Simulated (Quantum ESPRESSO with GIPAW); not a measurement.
# Reading a static ¹⁹F powder pattern: K₂SbF₅

K₂SbF₅ in the orthorhombic space group Cmcm. Shieldings were computed by the GIPAW method with PBEsol in Quantum ESPRESSO, after the atoms had been relaxed in the given cell. The plot shows what one of the F sites, F(1), would give in a powder that doesn't spin, from the shielding tensor alone; couplings to other nuclei are left out, and 3.1 ppm of broadening is added. No reference line is used, so all values count from the isotropic shift.

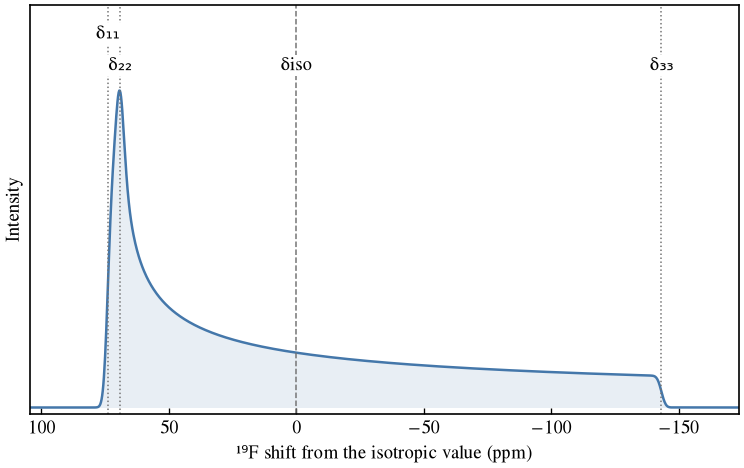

**At which shifts do the tensor's principal values lie?** 74.1, 69.2 and −143.3 ppm: the two ends and the peak between them.

**Where would the line stand under fast magic-angle spinning?** At zero, their mean.

**How large is the span?** 217.4 ppm.

F(1) has one Sb and five K at 1.98 to 3.26 Å. The most shielded direction (δ₃₃) points along the short bond to Sb. No spin–orbit coupling is included, which matters for Sb and for light atoms bound to it.

Wall times in the study that this comes from, which may hold more runs than are used here (PBEsol, K2SbF5, 16 atoms, k-mesh 3×3×3, cutoff 55 Ry), all on 8 MPI ranks of Arm Neoverse V2, shared host:

| program | run | wall time |
| --- | --- | --- |
| Quantum ESPRESSO's pw.x | SCF | 36 s |
| Quantum ESPRESSO's gipaw.x | NMR shieldings | 8.5 min |

Each time is that of one step. Some steps read the files of earlier runs, which need not all be listed here.

[This study's Quantum ESPRESSO runs used a patched development version (8.0dev).]
